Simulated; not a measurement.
**Run report: SiO2 (charge −0.25), single-point calculation**

The run: single-point calculation of SiO2 (9 atoms in the cell, total charge −0.25). Method and program: DFT PBE, scalar-relativistic, plane waves, PAW, no spin polarisation.

The structure derives from a Materials Project entry. Figures and captions count atoms from 1; the log counts them from 0 in places.

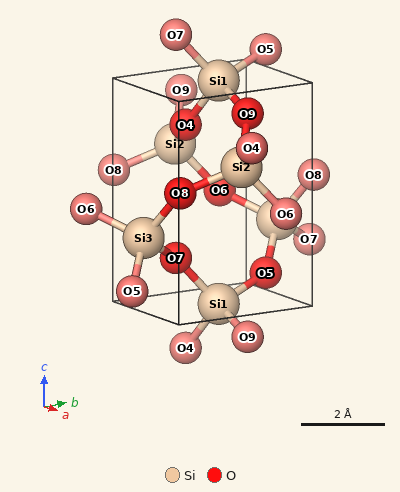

Fig. 1: The input geometry (ball-and-stick view of the cell of the calculation, seen slightly off an axis; neighbours outside the cell are drawn fainter; atoms are numbered from 1 in the order of the input). Near neighbours in the crystal (not all of them lie inside the picture): Si has 4 O at 1.61 to 1.62 Å; O has 2 Si at 1.61 to 1.62 Å.

**Input file**
```yaml
crystal:
  lattice:
    - [4.9149661767, 0.0, 0.0]
    - [-2.4574830884, 4.2564855678, 0.0]
    - [0.0, 0.0, 5.43130114]
  atoms:
    - { symbol: Si, position: [0.53108859, 0.53108859, 0.0] }
    - { symbol: Si, position: [0.0, 0.46891141, 0.66666667] }
    - { symbol: Si, position: [0.46891141, 0.0, 0.33333333] }
    - { symbol: O, position: [0.26922311, 0.41339429, 0.78489098] }
    - { symbol: O, position: [0.58660571, 0.85582882, 0.11822431] }
    - { symbol: O, position: [0.14417118, 0.73077689, 0.45155765] }
    - { symbol: O, position: [0.41339429, 0.26922311, 0.21510902] }
    - { symbol: O, position: [0.73077689, 0.14417118, 0.54844235] }
    - { symbol: O, position: [0.85582882, 0.58660571, 0.88177569] }
total_charge: -0.25
basis:
  ecutwfc: 420
  fft_grid_basis: typed
kpoints:
  mp_grid: { grid: [6, 6, 6] }
hamiltonian:
  xc: pbe
scf:
  occupations: { method: gaussian, width: 0.05 }
output:
  forces: true
  stress: true
  eigenvalues: true
  bader: true
  write_density: true
  volumetric_format: npy
```

Hardware: 2 threads of Intel Xeon (Granite Rapids), 32 GiB of memory available, shared host.

Launch command:
```bash
dft run input.yaml --threads 2 --pin off --max-ram 4096MiB --backend cpu --events-out ev --progress --plain --runs-dir out
```

**Output**
```
Engine: dft, x86_64-unknown-linux-gnu
Pseudopotentials: kind: paw
Pseudopotential: Si, paw, valence charge 4, recommended cutoff 420 eV (normal), Si.paw
Pseudopotential: O, paw, valence charge 6, recommended cutoff 420 eV (normal), O.paw
Functional definition: PBE
  parameter kappa = 0.804
  parameter beta = 0.06672455060314922
  exchange = pbe_x(kappa = kappa, mu = beta*pi^2/3)
  correlation = pbe_c(beta = beta)
Crystal: 9 atoms, lattice volume = 113.625 Å³
Basis set: ecut = 420 eV, 2209 PW (Γ), exchange–correlation on 72×72×80 points (8 copies of the dense FFT grid, shifted against one another)
Bands: 34, of which v1, the nominal top of the filled ones, is band 24 counted from 1 (23 counted from 0)
Symmetry: 6 space group operations
Space group: P3121 (ITA 152), of the structure as read, at distance tolerance 4.8e-5 Å
k-points: 34 of 216 (time reversal used)
Non-local potential: Si, projectors of the file, l = 0: 2, l = 1: 2, l = 2: 2
Non-local potential: O, projectors of the file, l = 0: 2, l = 1: 2, l = 2: 1
PAW form: soft (Blöchl's): semilocal exchange-correlation on the pseudo side does not see the compensation charge
PAW one-centre angular grid: Si, 110 points (default); XC on 64 Gauss nodes
PAW one-centre angular grid: O, 110 points (default); XC on 64 Gauss nodes
Initial density: superposition of atomic densities (neutral atoms scaled as one to the charged cell's electrons: chi_scale 0, normalization atom), corrected by the library's trained network
Initial wavefunctions: pseudopotential atomic-orbital guess
Functional: x = pbe(κ = 0.804, μ = 0.2195149727645171), c = pbe(β = 0.06672455060314922)
SCF iter   1: F=—  HF=-5319.933815 eV  |F-HF|=—  |Δ(HF+E_count)|=         —  Δρ=1.27e-2  dr2=1.68e-1  ethr=1.77e-3  ⟨swp⟩=7.2  Hψ=6559  notcnv=0  defer=3
preconditioner: auto → Resta (q_TF=auto, 2.365 Å⁻¹)  ε∞=3.5  [insulator: Δε(μ)=0.161 eV  Ē_g=13.338 eV  σ=0.050 eV  W_gap=0.67  n_scr=22 (ndim 8)  ℏωp=21.0 eV  f_vac=0.113  D(μ)=0.57/eV (n_scr^D=0)  ε∞_Penn≈3.5]
SCF iter   2: F=—  HF=-5319.887858 eV  |F-HF|=—  |Δ(HF+E_count)|=   4.60e-2  Δρ=2.82e-3  dr2=8.86e-3  ethr=3.48e-4  ⟨swp⟩=2.6  Hψ=2329  notcnv=0  defer=112
SCF iter   3: F=—  HF=-5319.888674 eV  |F-HF|=—  |Δ(HF+E_count)|=   8.17e-4  Δρ=1.53e-3  dr2=3.70e-3  ethr=1.84e-5  ⟨swp⟩=1.4  Hψ=1100  notcnv=0  defer=78
automatic band count: iteration 3 solves 33 bands in place of 34: the levels show a gap, and the empty bands left out lie too high to hold charge; the band table lists the bands solved (type scf.n_extra_bands for more)
SCF iter   4: F=—  HF=-5319.889902 eV  |F-HF|=—  |Δ(HF+E_count)|=   1.23e-3  Δρ=2.30e-4  dr2=5.69e-5  ethr=7.68e-6  ⟨swp⟩=2.6  Hψ=1888  notcnv=0  defer=78
SCF iter   5: F=—  HF=-5319.890035 eV  |F-HF|=—  |Δ(HF+E_count)|=   1.34e-4  Δρ=3.36e-5  dr2=9.82e-7  ethr=1.18e-7  ⟨swp⟩=2.0  Hψ=1763  notcnv=0  defer=78
SCF iter   6: F=—  HF=-5319.890039 eV  |F-HF|=—  |Δ(HF+E_count)|=   4.02e-6  Δρ=1.03e-5  dr2=1.24e-7  ethr=2.07e-10  ⟨swp⟩=11.3  Hψ=5999  notcnv=0
SCF iter   7: F=-5319.890040 eV  HF=-5319.890040 eV  |F-HF|=5.74e-9  |Δ(HF+E_count)|=   3.41e-7  Δρ=1.60e-6  dr2=2.90e-9  ethr=2.07e-10  ⟨swp⟩=5.6  Hψ=4480  notcnv=0
SCF 1 converged in 7 iterations: F = -5319.890040 eV  dr2 = 2.90e-9
  greatest PAW one-centre occupation: 0.866 electrons in one spin orbital (limit 2), on the O atom at site 5 (counted from 0), in its partial waves of l = 0
SCF converged after 7 iterations
Free energy (F): -5319.890040 eV
Harris-Foulkes:  -5319.890040 eV  (|F-HF|=5.74e-9)
Internal energy: -5319.889325 eV  (E = F + TS)
E sigma→0 (E₀):  -5319.889683 eV
Entropy (-TS):   -0.000714 eV (-0.079 meV/atom)
Fermi energy:    9.503800 eV
--- Per-component energies (eV) ---
  E_band       = -204.695140
  E_kinetic    = 1213.886994
  E_local      = -2953.486882  (includes V_loc(G=0)·N_el)
  E_nonlocal   = 361.777676
  E_hartree    = 1059.414108
  E_xc         = -616.055164
  E_vxc        = -715.537701  (∫ρ·V_xc dr)
  E_paw        = -2494.060117  (= ΣΔE_a)
  E_vpaw       = -230.180186  (= ΣTr[D̂ρ^β])
  E_aug_tail   = 0.015596  (compensation charges beyond the density's cutoff)
  E_ewald      = -1891.381536
  E_smearing   = -0.000714  (= −TS)
  E_closure    = -0.000000  (closes the sum)
  E_deformation_potential = -2.968588  (in the stress; not in F)
  Σ components = -5319.890040   (vs F -5319.890040, Δ=0.00e0)
--- Forces (eV/Å), atoms counted from 1 ---
  atom   1  Si    -0.01995951    -0.03457088     0.00000000
  atom   2  Si    -0.01995951     0.03457088    -0.00000000
  atom   3  Si     0.03991902     0.00000000     0.00000000
  atom   4  O      0.13938312    -0.31516170    -0.18954827
  atom   5  O      0.20324647     0.27829018    -0.18954827
  atom   6  O     -0.34262960     0.03687152    -0.18954827
  atom   7  O     -0.34262960    -0.03687152     0.18954827
  atom   8  O      0.20324647    -0.27829018     0.18954827
  atom   9  O      0.13938312     0.31516170     0.18954827
  max |Σ_I F_I| component: 2.78e-17 eV/Å
--- Stress (GPa, compression-positive) ---
        7.162236       0.000000       0.000000
        0.000000       7.162236      -0.000000
        0.000000      -0.000000       7.071167
  P = ⅓ Tr σ = 7.1319 GPa (71.319 kbar)
--- Band table (eV; the first three rows and the last of 34) ---
  k-point 0: bands = ["-16.8973", "-15.3802", "-15.3802", "-14.7255", "-14.7001", "-14.7001", "-5.7139", "-5.7139", "-2.9067", "-2.8627", "-2.6949", "-2.6949", "-0.4420", "-0.4420", "-0.1910", "0.0413", "1.0231", "1.0231", "1.0499", "1.4810", "1.4810", "1.7949", "2.1845", "2.1845", "8.3435", "11.6990", "11.6990", "12.1717", "12.1717", "13.3754", "14.0871", "14.6294", "15.0373"]
  k-point 1: bands = ["-16.8432", "-15.7475", "-15.0578", "-14.7251", "-14.7098", "-14.6894", "-6.2830", "-5.0366", "-3.0212", "-2.9026", "-2.8851", "-2.4433", "-0.5298", "-0.2803", "-0.1556", "0.1387", "0.8947", "0.9669", "1.0171", "1.1885", "1.4913", "1.8651", "2.1964", "2.3435", "8.6231", "11.5477", "11.7407", "11.8691", "12.4354", "13.4004", "13.6906", "14.7576", "14.8064"]
  k-point 2: bands = ["-16.6847", "-16.1118", "-14.8334", "-14.7239", "-14.7170", "-14.6810", "-6.6642", "-4.3443", "-3.2871", "-3.0301", "-2.9885", "-2.2155", "-0.4547", "-0.1685", "-0.0851", "0.3376", "0.6112", "0.7870", "0.8795", "0.9857", "1.3522", "2.0491", "2.3375", "2.3944", "9.3537", "11.2135", "11.5447", "11.6728", "12.8250", "12.8454", "13.7335", "14.3601", "14.3723"]
  k-point 33: bands = ["-16.3108", "-15.6812", "-15.6812", "-14.8196", "-14.7607", "-14.7607", "-5.1662", "-5.1662", "-4.0168", "-2.5978", "-2.5978", "-2.4558", "-0.7838", "-0.3144", "-0.3144", "0.5504", "0.5504", "0.5770", "1.5199", "1.5544", "1.5544", "1.7299", "1.9155", "1.9155", "11.3699", "12.1704", "12.1704", "12.4619", "12.4619", "12.6252", "13.3767", "13.3767", "14.1345"]
--- Bader charges: 9 sites ---
  site symbol  charge [e]  shift [e]
     0     Si      3.2899     0.0094
     1     Si      3.2899     0.0094
     2     Si      3.2899     0.0094
     3      O     -1.6866     0.0047
     4      O     -1.6866     0.0047
     5      O     -1.6866     0.0047
     6      O     -1.6866     0.0047
     7      O     -1.6866     0.0047
     8      O     -1.6866     0.0047
  estimated error of the sums over rays = 5.0e-4 e
```

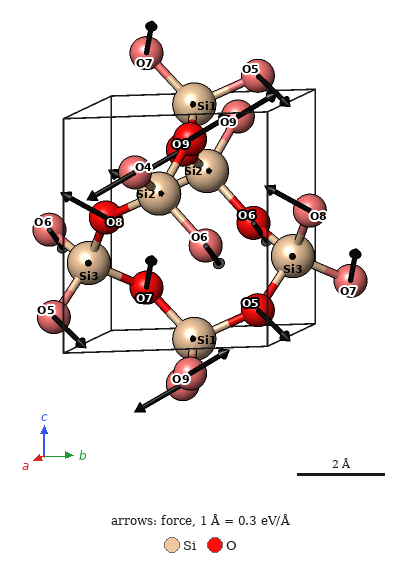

Fig. 2: Forces on the atoms as black arrows (ball-and-stick view of the cell of the calculation, seen slightly off an axis; neighbours outside the cell are drawn fainter; atoms are numbered from 1 in the order of the input). The largest act on all 6 O atoms (0.39 eV/Å). The geometry is not a stationary point of this energy.

**Results in brief**

```tsv
quantity	value
outcome	converged
space group (tolerance 0.01 Å)	P3₁21 (152)
electrons treated	48.250
free energy	−5319.8900 eV
Fermi energy	9.504 eV
gap on the k-point mesh	none (metallic)
pressure	7.13 GPa
largest force (length of the vector)	0.393 eV/Å
wall time	42 s (CPU time 83 s)
peak memory	0.4 GiB
```
